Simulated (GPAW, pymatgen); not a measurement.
# The cell of PbTe by three functionals, against the measured one

Altaite (PbTe) in the cubic space group Fm3̄m, a = 6.454 Å, as measured (doi:10.1107/S0108270187091509). The cell and the atoms were relaxed at zero pressure with three functionals in GPAW.

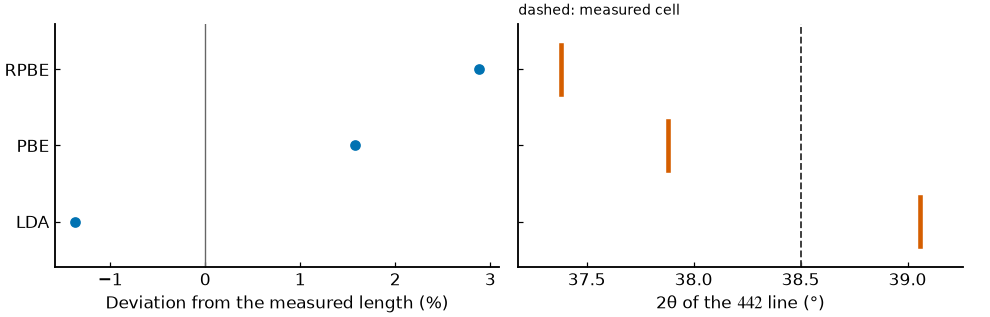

The volume deviates by −4.1 % with LDA, the smallest cell, to +8.9 % with RPBE, the largest. In a powder pattern that matters: with Mo Kα₁ radiation (0.7093 Å) the (442) line stands at 38.50° for the measured cell and between 37.38° and 39.06° for the computed ones, a smaller cell giving the larger angle. The computed cells leave out thermal expansion and zero-point motion, which usually make a real cell slightly larger; it was measured at 298 K.

| functional | a (Å) | volume (%) |
| --- | --- | --- |
| measured | 6.454 |  |
| LDA | 6.366 | −4.1 |
| PBE | 6.556 | +4.8 |
| RPBE | 6.640 | +8.9 |

Measured cost of the runs behind these results (TePb), on shared hosts:

| program | run | level | atoms | k-mesh | cutoff | hardware | wall time |
| --- | --- | --- | --- | --- | --- | --- | --- |
| pymatgen | X-ray powder pattern | – | – | – | – | 3 threads of Intel Xeon at 2.80GHz (Skylake/Cascade Lake) | 3.2 s |
| GPAW | relaxation | LDA | 2 | 9×9×9 | 700 eV | 4 MPI ranks of Arm Neoverse V2 | 23 s |
| GPAW | relaxation | PBE | 2 | 9×9×9 | 700 eV | 4 MPI ranks of Arm Neoverse V2 | 28 s |
| GPAW | relaxation | RPBE | 2 | 9×9×9 | 700 eV | 4 MPI ranks of Arm Neoverse V2 | 29 s |
